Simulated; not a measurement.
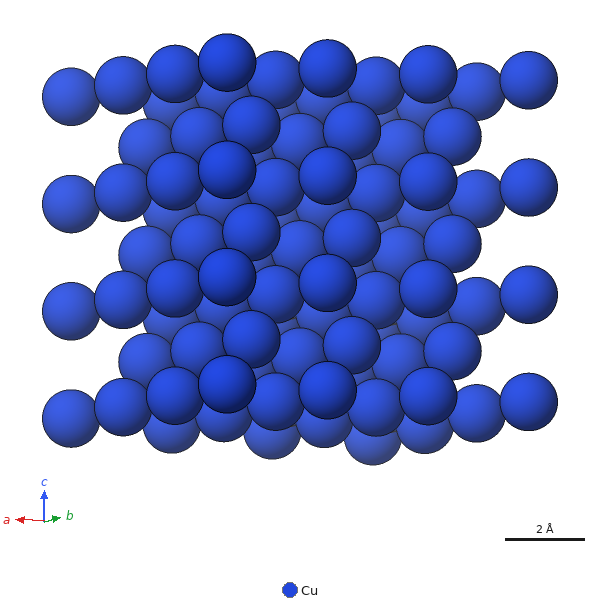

Fig. 1: The structure (spheres-only view of the cell 2 times as large as that of the calculation, set on its symmetry axes, repeated 3 × 3 × 3, seen at an oblique angle).

**Cu: single-point calculation**

System: Cu (I4/mmm, 1 atom in the cell).
Method: DFT PBE, scalar-relativistic, plane waves, PAW, no spin polarisation.

The structure derives from a Materials Project entry. It belongs to a series of runs on one base structure; here: the database's cell and atoms.

### Log
```
Engine: dft, x86_64-unknown-linux-gnu
Pseudopotentials: kind: paw
Pseudopotential: Cu, paw, valence charge 19, recommended cutoff 420 eV (normal), Cu.paw
Functional definition: PBE
  parameter kappa = 0.804
  parameter beta = 0.06672455060314922
  exchange = pbe_x(kappa = kappa, mu = beta*pi^2/3)
  correlation = pbe_c(beta = beta)
Crystal: 1 atoms, lattice volume = 11.458 Å³
Basis set: ecut = 420 eV, 225 PW (Γ), exchange–correlation on 36×36×36 points (8 copies of the dense FFT grid, shifted against one another)
Bands: 14, of which v1, the nominal top of the filled ones, is band 10 counted from 1 (9 counted from 0)
Symmetry: 16 space group operations
Space group: I4/mmm (ITA 139), of the structure as read, at distance tolerance 2.3e-5 Å
k-points: 641 of 8000
Non-local potential: Cu, projectors of the file, l = 0: 3, l = 1: 2, l = 2: 3, l = 3: 1
PAW form: soft (Blöchl's): semilocal exchange-correlation on the pseudo side does not see the compensation charge
PAW one-centre angular grid: Cu, 590 points (default); XC on 64 Gauss nodes
Initial density: superposition of atomic densities (neutral atoms: chi_scale 0, normalization atom), corrected by the library's trained network
Initial wavefunctions: pseudopotential atomic-orbital guess
Functional: x = pbe(κ = 0.804, μ = 0.2195149727645171), c = pbe(β = 0.06672455060314922)
SCF iter   1: F=—  HF=-6625.125161 eV  |F-HF|=—  |Δ(HF+E_count)|=         —  Δρ=9.49e-4  dr2=2.10e-5  ethr=1.77e-3  ⟨swp⟩=5.4  Hψ=44990  notcnv=0
preconditioner: auto → none  [metal: Δε(μ)=0.009 eV  Ē_g=17.583 eV  σ=0.100 eV  W_gap=0.05  n_scr=0 (ndim 8)  ℏωp=36.4 eV  f_vac=0.000  D(μ)=0.44/eV (n_scr^D=0)]
SCF iter   2: F=—  HF=-6625.125300 eV  |F-HF|=—  |Δ(HF+E_count)|=   1.40e-4  Δρ=4.29e-4  dr2=3.90e-6  ethr=1.10e-7  ⟨swp⟩=3.0  Hψ=22456  notcnv=0
SCF iter   3: F=—  HF=-6625.125314 eV  |F-HF|=—  |Δ(HF+E_count)|=   1.32e-5  Δρ=2.29e-4  dr2=1.16e-6  ethr=2.05e-8  ⟨swp⟩=2.0  Hψ=12222  notcnv=0
iter 4 did not close the SCF: its close was put off for the readings that it lacked (scf_convergence_deferred on its scf_iter line)
SCF iter   4: F=-6625.125318 eV  HF=-6625.125318 eV  |F-HF|=4.51e-9  |Δ(HF+E_count)|=   4.12e-6  Δρ=2.49e-5  dr2=3.33e-8  ethr=6.11e-9  ⟨swp⟩=2.0  Hψ=11926  notcnv=0
iter 5 did not close the SCF: its close was put off for the readings that it lacked (scf_convergence_deferred on its scf_iter line)
SCF iter   5: F=-6625.125318 eV  HF=-6625.125318 eV  |F-HF|=5.01e-10  |Δ(HF+E_count)|=   1.31e-8  Δρ=2.93e-6  dr2=3.69e-10  ethr=1.75e-10  ⟨swp⟩=2.2  Hψ=12091  notcnv=0
SCF iter   6: F=-6625.125318 eV  HF=-6625.125318 eV  |F-HF|=2.73e-12  |Δ(HF+E_count)|=  7.28e-11  Δρ=1.80e-7  dr2=7.81e-13  ethr=1.94e-12  ⟨swp⟩=2.1  Hψ=29566  notcnv=0
SCF 1 converged in 6 iterations: F = -6625.125318 eV  dr2 = 7.81e-13
  greatest PAW one-centre occupation: 1.000 electrons in one spin orbital (limit 2), on the Cu atom at site 0 (counted from 0), in its partial waves of l = 0
```

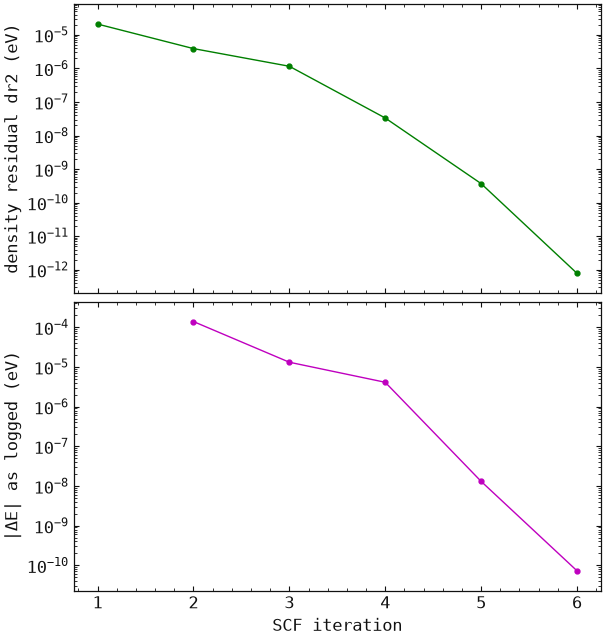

Fig. 2: Convergence of the self-consistent field: density residual dr2 and size of the energy change against the SCF iteration. The residual falls at every step.

```
SCF converged after 6 iterations
Free energy (F): -6625.125318 eV
Harris-Foulkes:  -6625.125318 eV  (|F-HF|=2.73e-12)
Internal energy: -6625.123110 eV  (E = F + TS)
E sigma→0 (E₀):  -6625.124214 eV
Entropy (-TS):   -0.002208 eV (-2.208 meV/atom)
Fermi energy:    17.447479 eV
--- Per-component energies (eV) ---
  E_band       = -348.428037
  E_kinetic    = 300.362365
  E_local      = -3994.214776  (includes V_loc(G=0)·N_el)
  E_nonlocal   = 389.520556
  E_hartree    = 1761.483301
  E_xc         = -89.857637
  E_vxc        = -115.982983  (∫ρ·V_xc dr)
  E_paw        = -1662.482546  (= ΣΔE_a)
  E_vpaw       = -451.080067  (= ΣTr[D̂ρ^β])
  E_aug_tail   = 0.000278  (compensation charges beyond the density's cutoff)
  E_ewald      = -3329.934651
  E_smearing   = -0.002208  (= −TS)
  E_closure    = -0.000000  (closes the sum)
  Σ components = -6625.125318   (vs F -6625.125318, Δ=0.00e0)
--- Forces (eV/Å), atoms counted from 1 ---
  atom   1  Cu     0.00000000     0.00000000     0.00000000
  max |Σ_I F_I| component: 1.48e-31 eV/Å
--- Stress (GPa, compression-positive) ---
        7.451484       0.000000       0.000000
        0.000000       7.451484       0.000000
       -0.000000      -0.000000       6.970344
  P = ⅓ Tr σ = 7.2911 GPa (72.911 kbar)
--- Band table (eV; the first three rows and the last of 641) ---
  k-point 0: bands = ["-95.2273", "-52.5325", "-52.5270", "-52.5270", "7.7910", "14.1262", "14.3225", "14.3225", "15.2046", "15.4153", "42.3065", "42.3065", "43.5673", "46.0569"]
  k-point 1: bands = ["-95.2269", "-52.5335", "-52.5301", "-52.5269", "7.8866", "14.1279", "14.3058", "14.3602", "15.1853", "15.4135", "40.9775", "42.2642", "43.3174", "45.0092"]
  k-point 2: bands = ["-95.2257", "-52.5391", "-52.5365", "-52.5267", "8.1710", "14.1300", "14.2575", "14.4705", "15.1351", "15.4083", "38.4844", "41.8607", "42.7535", "44.0512"]
  k-point 640: bands = ["-95.1963", "-52.6252", "-52.6252", "-52.6189", "12.6045", "12.6520", "15.8997", "15.8997", "15.9523", "25.1183", "25.1183", "26.9591", "30.7956", "31.4193"]
--- Löwdin populations: 1 site ---
  site symbol       q [e]
     0     Cu     18.8300
  spilling = 0.008948 (of n_electrons = 19.000000)
```

### File populations.tsv
```
# site	symbol	l	j	q
# orbitals = lowdin
# n_electrons = 19.000000
# spilling = 0.008948
0	Cu	0_3S	-	1.995837
0	Cu	0_4S	-	1.042398
0	Cu	1_3P	-	5.999003
0	Cu	2_3D	-	9.792745
```

This output came from the following input.

### Input
```yaml
crystal:
  lattice:
    - [-1.44279332, 1.44279332, 1.37608145]
    - [1.44279332, -1.44279332, 1.37608145]
    - [1.44279332, 1.44279332, -1.37608145]
  atoms:
    - { symbol: Cu, position: [0.0, 0.0, 0.0] }
basis:
  ecutwfc: 420
kpoints:
  mp_grid: { grid: [20, 20, 20] }
hamiltonian:
  xc: pbe
scf:
  occupations: { method: gaussian, width: 0.1 }
output:
  forces: true
  stress: true
  eigenvalues: true
  populations: true
```

Launched with:
```bash
dft run input.yaml --threads 1 --pin off --max-ram 2560MiB --backend cpu --events-out ev --progress --plain --runs-dir out
```

### Summary

| quantity | value |
| --- | --- |
| outcome | converged |
| space group (tolerance 0.01 Å) | I4/mmm (139) |
| electrons treated | 19 |
| free energy | −6625.1253 eV |
| Fermi energy | 17.447 eV |
| gap on the k-point mesh | none (metallic) |
| pressure | 7.29 GPa |
| largest force (length of the vector) | under 0.001 eV/Å |
| hardware | 1 thread of AMD EPYC (Zen 5), 64 GiB of memory available, shared host |
| wall time | 2.5 s |
| peak memory | 0.42 GiB |

The cell is under a pressure of 7.3 GPa at this level, so it is not at its equilibrium volume.
